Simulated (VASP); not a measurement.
# Density of states of LiCl

LiCl in the cubic space group Fm3̄m, a = 4.961 Å. Calculated in VASP with the LDA functional (11 × 11 × 11 k-points). The cell was relaxed with LDA. Zero is the top of the valence band.

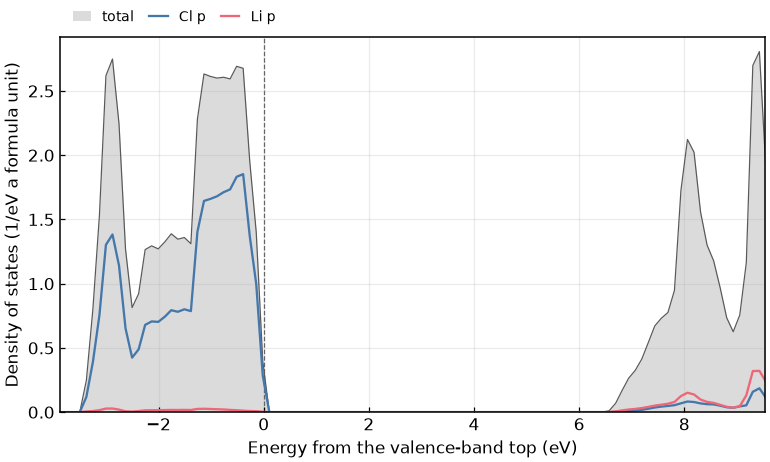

Between 0 and 6.54 eV the mesh has no states: that is the gap. A run along a band path gives 6.51 eV. The filled states reach without a break from zero down to about −3.4 eV and hold 6 electrons a formula unit; taken together they are mostly Cl p (about 60 %). The run's other 4 electrons a formula unit lie deeper. LDA as a rule gives too small a gap, so the measured one is probably larger. Shares are parts of the total, and like the curves by orbital they count only what lies inside spheres round the atoms.

The run (VASP, SCF and DOS, LDA, LiCl, 2 atoms, k-mesh 11×11×11, cutoff 650 eV) took 23 s on 2 MPI ranks of Intel Xeon Platinum 8488C (Sapphire Rapids), shared host.
